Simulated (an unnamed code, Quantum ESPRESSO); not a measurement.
# Bands by layer and vacuum level of monolayer H-MoTe2, part 2 of 6

How far below the vacuum do the levels of monolayer H-MoTe2 lie, and where along the normal do they sit?

What experiments report for this system:
- Band energy, valence band maximum at K minus valence band top at Gamma: 0.615 eV (ARPES (He I, 21.2 eV); pristine exfoliated monolayer, measured at 30-40 K). “Direct Measurement of the Electronic Structure and band gap nature of atomic-layer-thick 2H-MoTe2”, 2020, arxiv:2001.05894.
- Spin–orbit splitting, valence band spin splitting at K: 212 meV (ARPES, Gaussian fit of EDC; pristine exfoliated monolayer, measured at 30-40 K). “Direct Measurement of the Electronic Structure and band gap nature of atomic-layer-thick 2H-MoTe2”, 2020, arxiv:2001.05894.

The unnamed code and Quantum ESPRESSO 7.5; DFT, PBE, plane-wave PAW, default files, scalar-relativistic (the session's first sound run).

So far, gap on the k-mesh (eV): step 2 (the crystal that the slab is cut from) 0.760.

## (4) Layer-resolved bands, DOS and potential

The main run: bands along the zone's path, the projected DOS and the planar potential.

input.yaml reads:

```yaml
crystal:
  lattice:
    - [3.5182000002, 0.0, 0.0]
    - [-1.7591000001, 3.0468505758, 0.0]
    - [0.0, 0.0, 18.6051888]
  atoms:
    - { symbol: Te, position: [0.6666666667, 0.3333333333, 0.5973985553] }
    - { symbol: Mo, position: [0.3333333333, 0.6666666667, 0.5] }
    - { symbol: Te, position: [0.6666666667, 0.3333333333, 0.4026014447] }
kpoints:
  mp_grid: { grid: [12, 12, 1] }
scf:
  occupations: { method: fermi_dirac, width: 0.02 }
  n_extra_bands: 8
hamiltonian:
  xc: pbe
  pseudopotentials: { kind: paw }
output:
  forces: true
  write_potential: true
  volumetric_format: []
  efg: { contact_densities: true }
  dos:
    projected: true
    de: 0.05
    e_range: [-30, 12]
    method: { smearing: { sigma: 0.12, scheme: gaussian } }
  eigenstates:
    kpoints:
      - [0.33333333, 0.33333333, 0.0]
      - [0.31666667, 0.31666667, 0.0]
      - [0.3, 0.3, 0.0]
      - [0.28333333, 0.28333333, 0.0]
      - [0.26666667, 0.26666667, 0.0]
      - [0.25, 0.25, 0.0]
      # [... 40 more points ...]
      - [0.36666667, 0.26666667, 0.0]
      - [0.35, 0.3, 0.0]
    e_range: [-8.0, 6.0]
    unfold:
      supercell_matrix: [[1, 0, 0], [0, 1, 0], [0, 0, 1]]
      layers:
        axis: 3
        edges: [0.187608, 0.426951, 0.467751, 0.532249, 0.573049, 0.812392]
```

Launch:

```bash
dft run input.yaml --threads 8 --pin off --max-ram 14336MiB --backend cpu --events-out ev --progress --plain --runs-dir out
```

Numbers of over 12 decimals in the logs are rounded to 6 here.

What it wrote:

```text
[...]
Crystal: 3 atoms, lattice volume = 199.437 Å³
Basis set: ecut = 420 eV, 3873 PW (Γ), exchange–correlation on 48×48×250 points (8 copies of the dense FFT grid, shifted against one another)
Bands: 31, of which v1, the nominal top of the filled ones, is band 23 counted from 1 (22 counted from 0)
Symmetry: 12 space group operations
[...]
k-points: 19 of 144 (time reversal used)
[...]
SCF iter   1: F=—  HF=-18916.713583 eV  |F-HF|=—  |Δ(HF+E_count)|=         —  Δρ=3.00e-3  dr2=6.58e-3  ethr=1.77e-3  ⟨swp⟩=10.1  Hψ=3138  notcnv=0
[...]
SCF iter   7: F=-18916.720590 eV  HF=-18916.720590 eV  |F-HF|=9.93e-9  |Δ(HF+E_count)|=   7.20e-7  Δρ=2.32e-6  dr2=1.30e-8  ethr=2.17e-10  ⟨swp⟩=18.5  Hψ=4693  notcnv=0
SCF 1 converged in 7 iterations: F = -18916.720590 eV  dr2 = 1.30e-8
[...]
SCF converged after 7 iterations
Free energy (F): -18916.720590 eV
[...]
Internal energy: -18916.720590 eV  (E = F + TS)
E sigma→0 (E₀):  -18916.720590 eV
Fermi energy:    2.186206 eV
[...]
--- Forces (eV/Å), atoms counted from 1 ---
  atom   1  Te    -0.00000000     0.00000000     0.13054912
  atom   2  Mo    -0.00000000    -0.00000000     0.00000000
  atom   3  Te     0.00000000     0.00000000    -0.13054912
  max |Σ_I F_I| component: 2.31e-17 eV/Å
[...]
atom   1  Te V_zz =   -20.770551   η = 0.0000   by run symmetry: allowed
            electrostatic potential = -8639.702862 V   contact ρ = 1468737.258430 e/Å³
  atom   2  Mo V_zz =    -6.312449   η = 0.0000   by run symmetry: allowed
            electrostatic potential = -6342.098520 V   contact ρ = 595242.447949 e/Å³
  atom   3  Te V_zz =   -20.770551   η = 0.0000   by run symmetry: allowed
            electrostatic potential = -8639.702862 V   contact ρ = 1468737.258430 e/Å³
--- Band table (eV; the first three rows and the last of 19) ---
  k-point 0: bands = [... 19 lower, -0.0070, 0.7693, 0.7693, 1.0708, 4.7634, 4.7634, 5.0389, 5.0389, ... 4 higher]
  k-point 1: bands = [... 19 lower, 0.0736, 0.6404, 0.8380, 1.0677, 4.3573, 4.4640, 4.8267, 4.8428, ... 4 higher]
  k-point 2: bands = [... 19 lower, 0.3019, 0.3236, 0.7712, 1.0016, 3.5872, 3.8295, 4.3392, 5.0143, ... 4 higher]
  k-point 18: bands = [... 19 lower, -1.3884, -1.3182, -0.1679, 1.6088, 2.7637, 3.4494, 4.1865, 5.7321, ... 4 higher]
```

Wall time 11 s (8 threads of Arm Neoverse N1, shared host); peak memory 0.76 GiB.

Numbers from this step:

* free energy: -18916.7206 eV
* Fermi energy: 2.186 eV
* gap on the k-mesh: 1.155 eV
* ionisation potential, upper face: 4.842 eV
* upper vacuum level less the lowest empty level (Kohn–Sham affinity): 3.687 eV
* ionisation potential, lower face: 4.842 eV

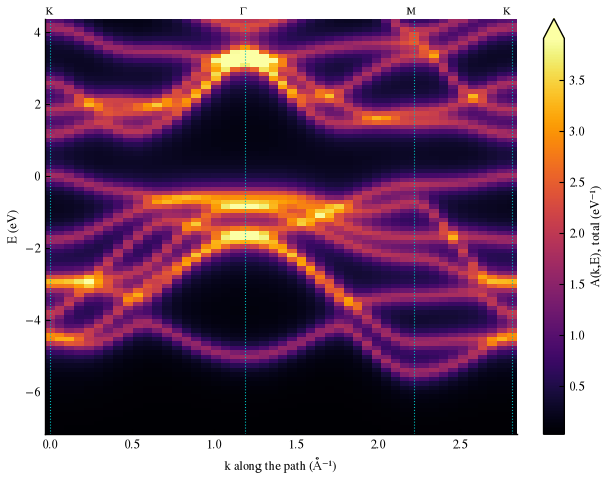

A(k,E), total over k along the path and E. Zero: valence-band maximum.

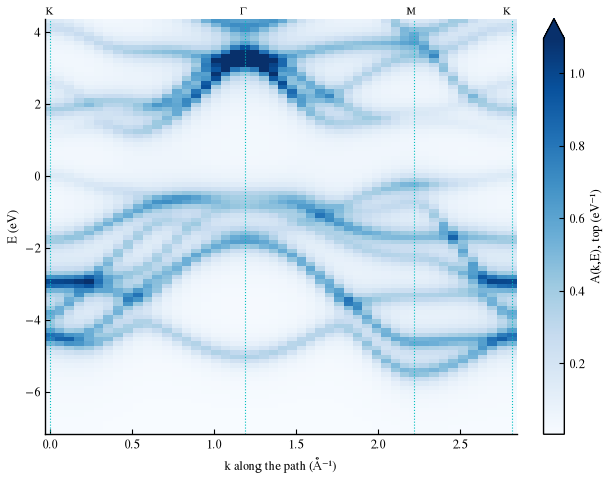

A(k,E), top over k along the path and E. Zero: valence-band maximum.

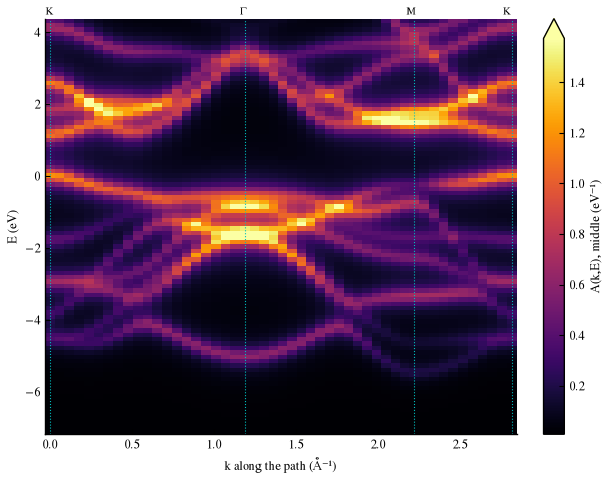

A(k,E), middle over k along the path and E. Zero: valence-band maximum.

Peaks of A(k,E) at the labelled points: for each region the eleven nearest the zero at most, each over 6 % of that point's highest, and the highest may be left out; weight and spread sum the levels within three half widths or 0.3 eV, so near peaks share levels. Peaks of the spectral function, the first 40 of 75 rows:

| point | weight on | E (eV) | A (1/eV) | weight near the peak | rms spread of levels (eV) |
| --- | --- | --- | --- | --- | --- |
| K | total | -4.46 | 3.032 | 2 | 0.072 |
| K | total | -3.84 | 2.07 | 2 | 0.284 |
| K | total | -2.96 | 3.285 | 2 | 0.035 |
| K | total | -1.78 | 1.752 | 1 | 0 |
| K | total | 0 | 1.719 | 1 | 0 |
| K | total | 1.16 | 1.831 | 1 | 0 |
| K | total | 1.84 | 1.883 | 1 | 0 |
| K | total | 2.58 | 1.798 | 1 | 0 |
| K | total | 4.12 | 1.765 | 1 | 0 |
| K | top | -4.46 | 0.845 | 0.554 | 0.072 |
| K | top | -3.84 | 0.591 | 0.591 | 0.284 |
| K | top | -2.98 | 1.009 | 0.62 | 0.034 |
| K | top | -1.78 | 0.43 | 0.245 | 0 |
| K | top | 0 | 0.151 | 0.082 | 0 |
| K | top | 1.2 | 0.095 | 0.032 | 0 |
| K | top | 1.84 | 0.38 | 0.223 | 0 |
| K | top | 2.58 | 0.19 | 0.096 | 0 |
| K | top | 4.14 | 0.255 | 0.136 | 0 |
| K | middle | -4.52 | 0.366 | 0.226 | 0.065 |
| K | middle | -3.84 | 0.321 | 0.222 | 0.258 |
| K | middle | -2.92 | 0.671 | 0.401 | 0.018 |
| K | middle | -1.78 | 0.423 | 0.236 | 0 |
| K | middle | 0 | 1.191 | 0.715 | 0 |
| K | middle | 1.16 | 1.108 | 0.628 | 0 |
| K | middle | 1.84 | 0.765 | 0.371 | 0 |
| K | middle | 2.58 | 1.124 | 0.653 | 0 |
| K | middle | 4.12 | 0.701 | 0.4 | 0 |
| Γ | total | -5.02 | 1.624 | 1 | 0 |
| Γ | total | -1.64 | 4.29 | 3 | 0.095 |
| Γ | total | -0.82 | 3.965 | 3 | 0.142 |
| Γ | total | 3.2 | 4.545 | 4 | 0.138 |
| Γ | total | 3.38 | 4.595 | 4 | 0.138 |
| Γ | total | 4.12 | 2.363 | 2 | 0.197 |
| Γ | top | -5.02 | 0.353 | 0.218 | 0 |
| Γ | top | -1.78 | 0.642 | 0.452 | 0.092 |
| Γ | top | -0.82 | 0.424 | 0.346 | 0.15 |
| Γ | top | 3.22 | 1.428 | 1.274 | 0.138 |
| Γ | top | 3.4 | 1.469 | 1.274 | 0.138 |
| Γ | top | 4.12 | 0.729 | 0.643 | 0.197 |
| Γ | middle | -5.02 | 0.613 | 0.378 | 0 |

The DOS has structure finer than the step of the table below, so its rows give means over 1 eV, whole bins alone (the curve runs from -14.4 to 6.00 eV). Peaks (eV: height): total -3.3: 5.37, 1.4: 4.72, 1.8: 4.72, 3.5: 5.04; Te 5p -4.4: 2.46, -3.3: 3.26, -1.2: 2.60, 3.5: 2.71; Mo 4d -1.3: 2.25, -0.6: 2.40, 1.5: 3.23, 1.8: 3.26; Te 5s -11.5: 1.41, -10.6: 2.93, -10.4: 2.88; Mo 5s -12.0: 0.221, -3.4: 0.219, 4.3: 0.465, 4.9: 0.511.

* holds the states left over by the projection beside any projected weight of its own. The DOS by E, zero at the valence-band maximum; means over each step; values in states/eV/cell:

| E (eV) | total | Te 5p | Mo 4d | Te 5s | Mo 5s | Mo 5p* | Te 4d |
| --- | --- | --- | --- | --- | --- | --- | --- |
| -13 | 0.0840 | 0.00132 | 4.3e-4 | 0.0513 | 0.0309 | 5.7e-5 | 2.5e-6 |
| -12 | 0.776 | 0.0363 | 0.0124 | 0.564 | 0.159 | 0.00426 | 5.5e-5 |
| -11 | 2.12 | 0.107 | 0.148 | 1.75 | 0.0958 | 0.0158 | 2.2e-4 |
| -10 | 1.02 | 0.0164 | 0.135 | 0.864 | 0.00402 | 0.00396 | 8.9e-5 |
| -9 | 0 | 0 | 0 | 0 | 0 | 0 | 0 |
| -8 | 0 | 0 | 0 | 0 | 0 | 0 | 0 |
| -7 | 0 | 0 | 0 | 0 | 0 | 0 | 0 |
| -6 | 0.0180 | 0.0133 | 0.00227 | 3.2e-4 | 0.00183 | 2.1e-4 | 3.9e-6 |
| -5 | 1.55 | 1.08 | 0.305 | 0.0447 | 0.102 | 0.0203 | 6.5e-4 |
| -4 | 1.86 | 1.25 | 0.491 | 0.0551 | 0.0389 | 0.0268 | 7.8e-4 |
| -3 | 3.10 | 1.91 | 0.905 | 0.149 | 0.0798 | 0.0513 | 0.00150 |
| -2 | 2.79 | 1.52 | 1.15 | 0.0656 | 0.0135 | 0.0366 | 0.00139 |
| -1 | 3.48 | 1.69 | 1.64 | 0.0505 | 0.0192 | 0.0788 | 0.00161 |
| 0 | 1.21 | 0.446 | 0.721 | 0.00454 | 0.0140 | 0.0230 | 2.9e-4 |
| 1 | 1.20 | 0.322 | 0.811 | 0.0109 | 0.0202 | 0.0334 | 3.7e-4 |
| 2 | 3.75 | 1.27 | 2.19 | 0.0913 | 0.0466 | 0.148 | 0.00152 |
| 3 | 1.84 | 1.03 | 0.654 | 0.0538 | 0.00211 | 0.102 | 6.4e-4 |
| 4 | 1.69 | 0.643 | 0.512 | 0.0581 | 0.156 | 0.318 | 5.3e-4 |
| 5 | 1.74 | 0.0845 | 0.0412 | 0.0179 | 0.260 | 1.34 | 3.1e-4 |

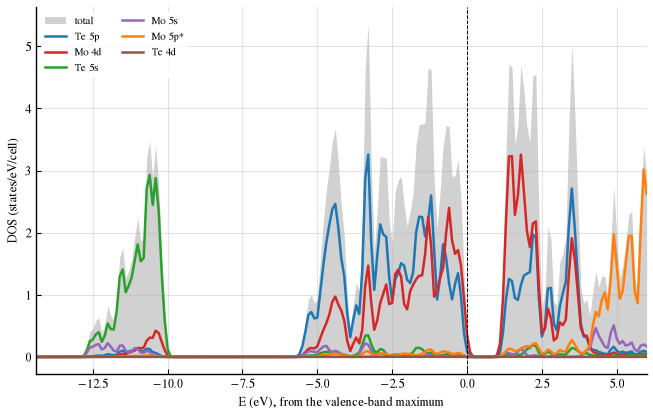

DOS against E.

This run's widths, added to any smearing of the DOS itself: Gaussian 0.3 eV, Lorentzian 0.05 eV plus 0.03 an eV of depth. The intensity by binding energy, zero at the valence-band maximum; values in % of the maximum within 13 eV:

| binding energy (eV) | 21.2 eV | 40.8 eV | 1253.6 eV | 1486.7 eV | 8047.8 eV |
| --- | --- | --- | --- | --- | --- |
| -1 | 0.841 | 0.809 | 0.878 | 0.879 | 0.446 |
| 0 | 27.4 | 30.3 | 25.1 | 24.2 | 7.60 |
| 1 | 77.4 | 73.2 | 76.4 | 76.1 | 34.2 |
| 2 | 63.7 | 57.9 | 64.1 | 64.4 | 31.0 |
| 3 | 61.2 | 48.2 | 66.9 | 68.9 | 41.0 |
| 4 | 34.9 | 26.6 | 37.6 | 38.8 | 22.7 |
| 5 | 26.5 | 18.0 | 30.3 | 31.7 | 20.8 |
| 6 | 1.75 | 1.27 | 2.21 | 2.32 | 1.69 |
| 7 | 0.627 | 0.533 | 1.11 | 1.17 | 1.09 |
| 8 | 0.425 | 0.439 | 1.25 | 1.34 | 1.52 |
| 9 | 0.523 | 0.701 | 2.62 | 2.84 | 3.58 |
| 10 | 4.25 | 6.67 | 25.6 | 27.7 | 35.9 |
| 11 | 6.03 | 10.3 | 53.8 | 58.8 | 78.5 |
| 12 | - | 2.55 | 19.1 | 21.1 | 28.9 |
| 13 | - | 0.526 | 3.52 | 3.87 | 5.27 |
| 14 | - | 0.200 | 1.00 | 1.09 | 1.44 |

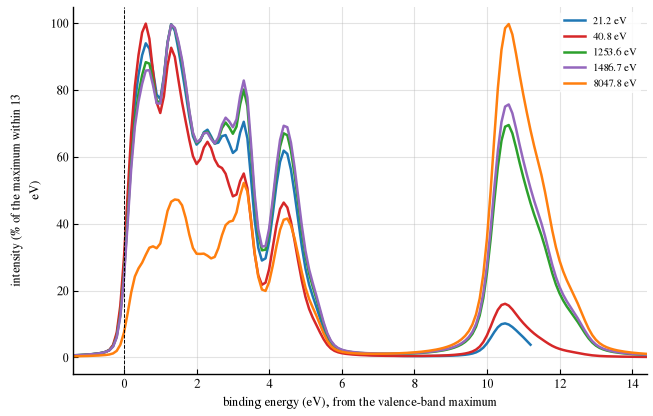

Intensity against binding energy.

Maxima picked by a test of local sharpness, so broad peaks and shoulders can be missing; peaks within 0.45 eV of a curve's cut are left out. Valence peaks, by row:

| photon energy (eV) | binding energy (eV) | height (% of the maximum within 13 eV) | main shell | its share (%) |
| --- | --- | --- | --- | --- |
| 21.2 | 10.47 | 10.21 | Mo 4d | 82.56 |
| 21.2 | 4.423 | 62.15 | Te 5p | 57.36 |
| 21.2 | 3.273 | 70.52 | Te 5p | 54.16 |
| 21.2 | 2.773 | 66.8 | Mo 4d | 51.12 |
| 21.2 | 2.273 | 68.31 | Mo 4d | 62.22 |
| 21.2 | 1.323 | 100 | Mo 4d | 60.67 |
| 21.2 | 0.6226 | 94.29 | Mo 4d | 73.34 |
| 40.8 | 10.47 | 16.08 | Mo 4d | 70.2 |
| 40.8 | 4.423 | 46.36 | Mo 4d | 75.61 |
| 40.8 | 3.273 | 55.16 | Mo 4d | 77.4 |
| 40.8 | 2.273 | 64.52 | Mo 4d | 87.44 |
| 40.8 | 1.323 | 92.9 | Mo 4d | 86.69 |
| 40.8 | 0.5726 | 100 | Mo 4d | 92.52 |
| 1254 | 10.57 | 69.8 | Te 5s | 87.02 |
| 1254 | 4.423 | 67.46 | Te 5p | 62.33 |
| 1254 | 3.323 | 80.24 | Te 5p | 56.41 |
| 1254 | 2.823 | 70.26 | Te 5p | 55.72 |
| 1254 | 2.273 | 67.72 | Mo 4d | 52.22 |
| 1254 | 1.323 | 100 | Mo 4d | 50.49 |
| 1254 | 0.6226 | 88.85 | Mo 4d | 64.76 |
| 1487 | 10.57 | 75.96 | Te 5s | 88.62 |
| 1487 | 4.423 | 69.77 | Te 5p | 66.07 |
| 1487 | 3.323 | 82.97 | Te 5p | 59.81 |
| 1487 | 2.823 | 71.81 | Te 5p | 59.77 |
| 1487 | 2.273 | 67.49 | Te 5p | 49.34 |
| 1487 | 1.323 | 100 | Te 5p | 50.7 |
| 1487 | 0.6726 | 86.54 | Mo 4d | 58.44 |
| 8048 | 10.57 | 100 | Te 5s | 97.32 |
| 8048 | 4.473 | 41.77 | Te 5p | 83.74 |
| 8048 | 3.323 | 52.47 | Te 5p | 71.57 |
| 8048 | 1.423 | 47.28 | Te 5p | 80.92 |
| 8048 | 0.7726 | 33.36 | Te 5p | 81.35 |

From the valence-band maximum. Planar mean, electrostatic potential against z:

| z (Å) | planar mean, electrostatic potential (eV) |
| --- | --- |
| 0 | 4.84 |
| 2 | 4.84 |
| 4 | 4.84 |
| 6 | 3.78 |
| 8 | -3.97 |
| 10 | -5.98 |
| 12 | -0.875 |
| 14 | 4.82 |
| 16 | 4.84 |
| 18 | 4.84 |

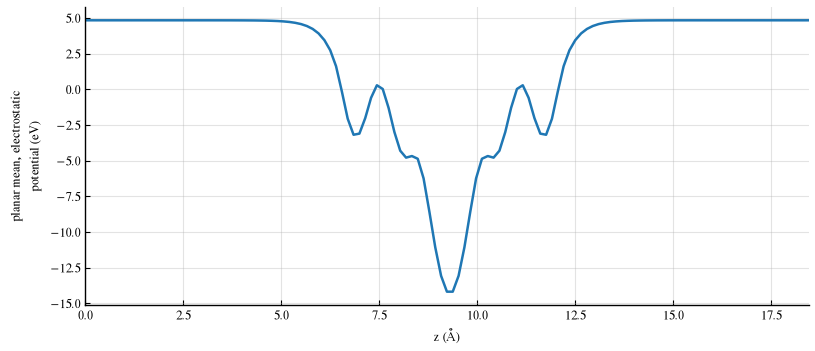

Planar mean, electrostatic potential, plotted against z.

Shapes are the site's partial DOS without matrix elements, which overweights lines from ligand s bands. The intensity, Mo L-beta2 by emission energy less the core level's binding energy, zero at the valence-band maximum; read off at these points:

| emission energy less the core level's binding energy (eV) | intensity, Mo L-beta2 (% of the unpolarised maximum) |
| --- | --- |
| -14.0 | 2.05 |
| -13.0 | 3.11 |
| -12.0 | 5.52 |
| -11.0 | 9.68 |
| -10.0 | 9.70 |
| -9.0 | 6.75 |
| -8.0 | 6.75 |
| -7.0 | 9.30 |
| -6.0 | 16.5 |
| -5.0 | 33.7 |
| -4.0 | 52.7 |
| -3.0 | 73.1 |
| -2.0 | 92.3 |
| -1.2 | 100.0 |
| -1.0 | 99.1 |
| 0.0 | 65.8 |
| 1.0 | 26.9 |

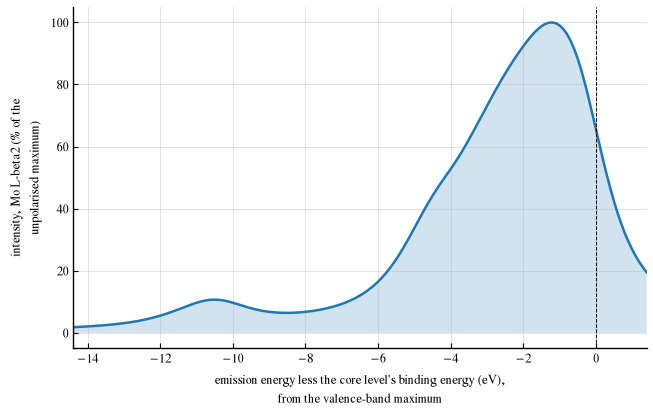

Intensity, Mo L-beta2 against emission energy less the core level's binding energy.

Shapes are the site's partial DOS without matrix elements, which overweights lines from ligand s bands. Emission peaks, by row:

| line | energy (eV) | height (%) |
| --- | --- | --- |
| Mo L-beta2 | -10.52 | 10.69 |
| Mo L-beta2 | -1.223 | 100 |

Recipe: projected DOS times atomic cross section and asymmetry factor (linear light, 30° from the polarisation), occupied states only, Fermi edge at 77 K, a Lorentzian width of 0.05 eV growing by 0.03 eV per eV of binding energy, and a resolution of 0.3 eV. Each atom is damped by exp[−depth/(λ cos θ)], θ = 30° from the normal, λ from the universal curve. Curves are cut 10 eV under the photon energy, above any shell that the free atom's threshold puts out of reach, or at the lower edge of the window: 11.2 eV at 21.2 eV, 14.4 eV at 40.8 eV, 14.4 eV at 1253.6 eV, 14.4 eV at 1486.7 eV and 14.4 eV at 8047.8 eV. A star in tables and legends marks shells that hold the states left over by the projection (1.1 % of the filled ones), a stand-in for orbitals that the files don't project on. Matrix elements of the solid and inelastic losses aren't modelled, nor non-dipole terms, which matter above 3 keV.

How the area divides among the shells (%):

| shell | 21.2 eV | 40.8 eV | 1253.6 eV | 1486.7 eV | 8047.8 eV |
| --- | --- | --- | --- | --- | --- |
| Te 5s | 0.2 | 2.6 | 24.5 | 26.3 | 52.1 |
| Te 5p | 42.7 | 14.4 | 38.2 | 40.6 | 42.1 |
| Mo 5s | 0.0 | 0.2 | 1.0 | 1.0 | 1.9 |
| Mo 4d | 57.0 | 82.7 | 35.9 | 31.6 | 3.8 |

Regions along c: top from 10.7 to 15.1 Å, middle from 8.7 to 9.9 Å.

States with weight above 0.08 nearest the zero at K of the zone, within the window kept, -5.5 to 4.3 eV (levels that the program groups as degenerate share a row):

| E (eV) | weight, total | weight, top | weight, middle |
| --- | --- | --- | --- |
| -4.41 | 1.00 | 0.31 | 0.06 |
| -3.84 | 1.00 | 0.28 | 0.16 |
| -3.00 | 1.00 | 0.39 | 0.03 |
| -2.93 | 1.00 | 0.23 | 0.37 |
| -1.78 | 1.00 | 0.24 | 0.24 |
| 0.00 | 1.00 | 0.08 | 0.71 |
| 1.16 | 1.00 | 0.03 | 0.63 |
| 1.84 | 1.00 | 0.22 | 0.37 |
| 2.58 | 1.00 | 0.10 | 0.65 |
| 4.12 | 1.00 | 0.14 | 0.40 |

States with weight above 0.08 nearest the zero at Γ of the zone, within the window kept, -5.5 to 4.3 eV (levels that the program groups as degenerate share a row):

| E (eV) | weight, total | weight, top | weight, middle |
| --- | --- | --- | --- |
| -5.02 | 1.00 | 0.22 | 0.38 |
| -1.82 | 1.00 | 0.32 | 0.07 |
| -1.62 | 2.00 | 0.14 | 1.30 |
| -0.84 | 2.00 | 0.19 | 0.83 |
| -0.54 | 1.00 | 0.15 | 0.34 |
| 3.15 | 2.00 | 0.62 | 0.30 |
| 3.43 | 2.00 | 0.65 | 0.44 |
| 4.12 | 1.00 | 0.31 | 0.03 |

States with weight above 0.08 nearest the zero at M of the zone, within the window kept, -5.5 to 4.3 eV (levels that the program groups as degenerate share a row):

| E (eV) | weight, total | weight, top | weight, middle |
| --- | --- | --- | --- |
| -3.34 | 1.00 | 0.20 | 0.42 |
| -2.27 | 1.00 | 0.16 | 0.29 |
| -1.69 | 1.00 | 0.28 | 0.19 |
| -0.77 | 1.00 | 0.13 | 0.44 |
| -0.25 | 1.00 | 0.30 | 0.15 |
| 1.47 | 1.00 | 0.05 | 0.79 |
| 1.78 | 1.00 | 0.08 | 0.61 |
| 3.31 | 1.00 | 0.20 | 0.30 |
| 3.70 | 1.00 | 0.27 | 0.30 |
| 3.99 | 1.00 | 0.23 | 0.33 |

The largest force component on a free atom is 0.131 eV/Å. The relaxation held a dispersion term that this run leaves out, so the two needn't agree; the term doesn't enter the levels.

(Part 2 of 6 ends here.)

[Logs are printed without paths, hosts, clocks, repeated set-up lines and the standing remarks that a program may print on its own settings, such as how far it seeks lower states.]

[Hosts, paths, dates, database ids (printed as entryN), source tags and the programs' standing remarks are cut or masked in the printed files.]

[Maps of the electrostatic potential energy from the unnamed code leave out the sawtooth potential of an applied field or a dipole correction, so their vacuum need not be flat; work functions include it.]
